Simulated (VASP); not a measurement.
# The band structure of ZnS

ZnS (space group F4̄3m, No. 216), with a = 5.404 Å. These bands were calculated in VASP with the PBEsol functional and spin–orbit coupling (10 × 10 × 10 k-points). Zero is the top of the valence band.

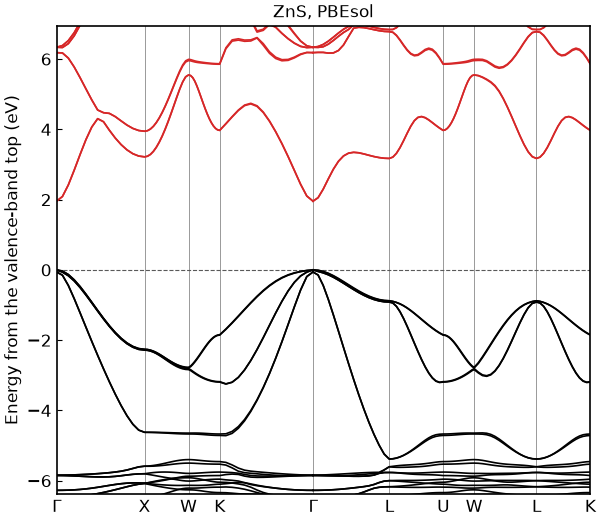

Both band edges lie at Γ on this path. The smallest gap on the path, 1.96 eV, is a vertical one to within 0.01 eV. PBEsol as a rule gives too small a gap, so the measured one is probably larger.

Measured cost: 2 min on 4 MPI ranks of Intel Xeon Platinum 8259CL at 2.50GHz (Skylake/Cascade Lake), shared host (VASP, SCF and bands, PBEsol, spin-orbit, ZnS, 2 atoms, k-mesh 10×10×10, cutoff 400 eV).
